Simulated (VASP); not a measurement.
# The band structure of TlBr under strain

TlBr in the cubic space group Fm3̄m; a = 6.684 Å. Calculated in VASP with the LDA functional (8 × 8 × 8 k-points). Changes of the cell edges count from the unstrained cell. Each panel has its zero at its own valence-band top.

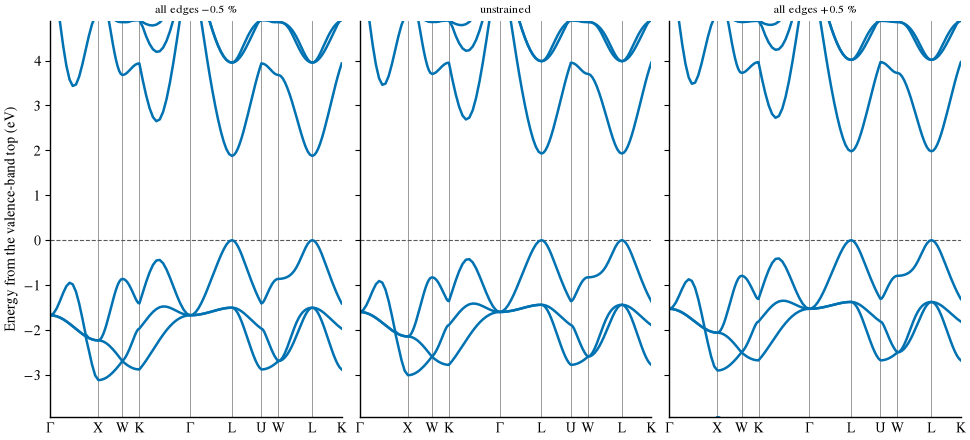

| cell | gap on the path (eV) | smallest vertical gap (eV) | valence top | conduction bottom |
| --- | --- | --- | --- | --- |
| all edges −0.5 % | 1.88 | 1.88 | L | L |
| unstrained | 1.93 | 1.93 | L | L |
| all edges +0.5 % | 1.98 | 1.98 | L | L |

The gap on this path is largest at all edges +0.5 %, 1.98 eV, and smallest at all edges −0.5 %, 1.88 eV. LDA as a rule gives too small a gap, so the measured one is probably larger. Spin–orbit coupling is left out; with Tl in the crystal it would split and shift some of these bands, gaps included. TlBr normally takes another structure (Pm3̄m).

Measured cost of the runs behind these results (VASP, SCF and bands, LDA, TlBr, 2 atoms, k-mesh 8×8×8, cutoff 400 eV): 3 runs, 37 to 38 s each, on 4 MPI ranks of AMD EPYC 7R43 (Zen 3), shared host.
